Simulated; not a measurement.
# Ti4O5: one candidate structure

Where does Ti4O5 go from the start given, structure listed in a database for this formula (I4/m, No. 87)?

Computed with an electronic-structure code (DFT PBE, scalar-relativistic, plane waves, PAW, unless a step's input says otherwise).

### Step 1. The structure to begin with

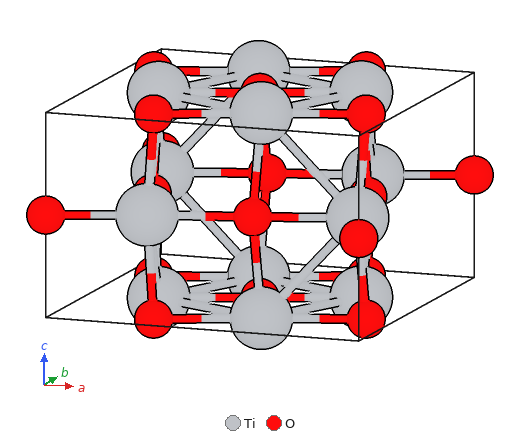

Start, viewed slightly off an axis; titanium light grey, oxygen red. Atoms on the faces are drawn again on the opposite ones. The cell drawn here is the conventional one.

Coordinates:

```
Ti O
1.0
    -3.30617    3.30617    2.07529
     3.30617   -3.30617    2.07529
     3.30617    3.30617   -2.07529
Ti O
4 5
Direct
  0.60870 0.21655 0.82525
  0.21655 0.39130 0.60785
  0.78345 0.60870 0.39215
  0.39130 0.78345 0.17475
  0.90887 0.31075 0.21962
  0.31075 0.09113 0.40188
  0.68925 0.90887 0.59812
  0.09113 0.68925 0.78038
  0.50000 0.50000 0.00000
```

### Step 2. Quick check of gap, pressure and forces

input.yaml reads:

```yaml
crystal:
  lattice:
    - [-3.3061679222, 3.3061679222, 2.0752854791]
    - [3.3061679222, -3.3061679222, 2.0752854791]
    - [3.3061679222, 3.3061679222, -2.0752854791]
  atoms:
    - { symbol: Ti, position: [0.60869752, 0.21654752, 0.82524503], spin: 1.0 }
    - { symbol: Ti, position: [0.21654752, 0.39130248, 0.60785], spin: 1.0 }
    - { symbol: Ti, position: [0.78345248, 0.60869752, 0.39215], spin: 1.0 }
    - { symbol: Ti, position: [0.39130248, 0.78345248, 0.17475497], spin: 1.0 }
    - { symbol: O, position: [0.90887014, 0.31074964, 0.21961978] }
    - { symbol: O, position: [0.31074964, 0.09112985, 0.40187949] }
    - { symbol: O, position: [0.68925036, 0.90887014, 0.59812051] }
    - { symbol: O, position: [0.09112985, 0.68925036, 0.78038022] }
    - { symbol: O, position: [0.5, 0.5, 0.0] }
basis:
  ecutwfc: 420
kpoints:
  mp_grid: { grid: [6, 6, 6] }
hamiltonian:
  xc: pbe
scf:
  occupations: { method: gaussian, width: 0.1 }
  lower_state_search: "off"
output:
  forces: true
  stress: true
  eigenvalues: true
  populations: true
magnetization:
  spin_polarized: true
```

Log (excerpt; [...] marks lines left out):

```text
Warning: RAYON_NUM_THREADS=1 ignored (pool sized by the plan → 1); use --threads N
[...]
Pseudopotentials: kind: paw
Pseudopotential: Ti, paw, valence charge 12, recommended cutoff 420 eV (normal), Ti.paw
Pseudopotential: O, paw, valence charge 6, recommended cutoff 420 eV (normal), O.paw
Functional definition: PBE
[...]
Crystal: 9 atoms, lattice volume = 90.738 Å³
Basis set: ecut = 420 eV, 1759 PW (Γ), exchange–correlation on 72×72×72 points (8 copies of the dense FFT grid, shifted against one another)
Bands: 50, of which v1, the nominal top of the filled ones, is band 39 counted from 1 (38 counted from 0)
Symmetry: 8 space group operations
Space group: I4/m (ITA 87), of the structure as read, at distance tolerance 4.5e-5 Å
Magnetic group: BNS 87.75 (UNI 735), of the structure as read, at distance tolerance 4.5e-5 Å
k-points: 36 of 216
[...]
Starting moments: Σ|m| = 4 μB on 4 of 9 sites
[...]
SCF iter   1: F=—  HF=-12848.455346 eV  |F-HF|=—  |Δ(HF+E_count)|=         —  Δρ=7.32e-2 (↑3.74e-2 ↓7.32e-2)  dr2=6.56e0  dr2_m=1.34e0  M=1.246 μB ∫|m|=1.600 μB  β_m=0.30  ethr=3.10e-3  ⟨swp⟩=5.3  Hψ=13372  notcnv=0
[...]
spin=Collinear: Kerker preconditioning applied to the charge; magnetization (m = ρ↑ − ρ↓) channel mixes plain (no charge-response kernel on spin).
[...]
spin-set hold released at iteration 9 (site moments contracting): the magnetisation degrees of freedom join the quasi-Newton model from the next iteration; the mixer history was flushed
[...]
WARN: the starting moments were not kept: the SCF closed with an absolute magnetisation of 1.1e-5 μB, where they sum to 4 μB in size (4 sites). That is at most 0.1 of that sum. Measured as dr2_m measures the in/out step, that magnetisation stands 1.2e-11 eV from none, at or under the [...]
SCF converged after 18 iterations
Magnetization: 0.0000 μB (39.0000 up, 39.0000 down)
Absolute magnetization: 0.0000 μB (∫|ρ↑−ρ↓|, with the PAW one-centre terms)
Spin contamination: 0.0000 ħ² per cell (⟨S²⟩ above its minimum at these occupations)
[...]
Free energy (F): -12847.818135 eV
[...]
E sigma→0 (E₀):  -12847.812664 eV
Entropy (-TS):   -0.010942 eV (-1.216 meV/atom)
Fermi energy:    15.284742 eV
[...]
--- Forces (eV/Å), atoms counted from 1 ---
  atom   1  Ti    -0.01651851     0.00812497    -0.00000000
  atom   2  Ti    -0.00812497    -0.01651851     0.00000000
  atom   3  Ti     0.00812497     0.01651851     0.00000000
  atom   4  Ti     0.01651851    -0.00812497    -0.00000000
  atom   5  O     -0.13044765    -0.03749152     0.00000000
  atom   6  O      0.03749152    -0.13044765     0.00000000
  atom   7  O     -0.03749152     0.13044765     0.00000000
  atom   8  O      0.13044765     0.03749152     0.00000000
[...]
--- Stress (GPa, compression-positive) ---
        2.660426       0.000000      -0.000000
       -0.000000       2.660426      -0.000000
        0.000000       0.000000       2.182370
  P = ⅓ Tr σ = 2.5011 GPa (25.011 kbar)
--- Band table (eV; the first three rows and the last of 72) ---
[...]
--- Löwdin populations: 9 sites ---
  site symbol       q [e]    m [muB]
     0     Ti     11.0820     0.0000
     1     Ti     11.0820     0.0000
     2     Ti     11.0820     0.0000
     3     Ti     11.0820     0.0000
     4      O      6.6891    -0.0000
     5      O      6.6891    -0.0000
     6      O      6.6891    -0.0000
     7      O      6.6891    -0.0000
     8      O      6.6356    -0.0000
  spilling = 0.003591 (of n_electrons = 78.000000)
```

It took 36 s on 1 thread of an x86-64 CPU, shared host; peak memory 0.57 GiB.

By site:

| atom | Löwdin electrons |
| --- | --- |
| Ti1 | 11.08 |
| Ti2 | 11.08 |
| Ti3 | 11.08 |
| Ti4 | 11.08 |
| O5 | 6.69 |
| O6 | 6.69 |
| O7 | 6.69 |
| O8 | 6.69 |
| O9 | 6.64 |

The Löwdin counts miss 0.28 of the 78 electrons, which the atomic orbitals do not span, so they are no charges.

The probe gives pressure 2.5 GPa, largest force 0.14 eV/Å, gap on this mesh none (metal). The gap decides the next run's mesh: 10×10×10 points.

(Part 1 of 2 ends here.)
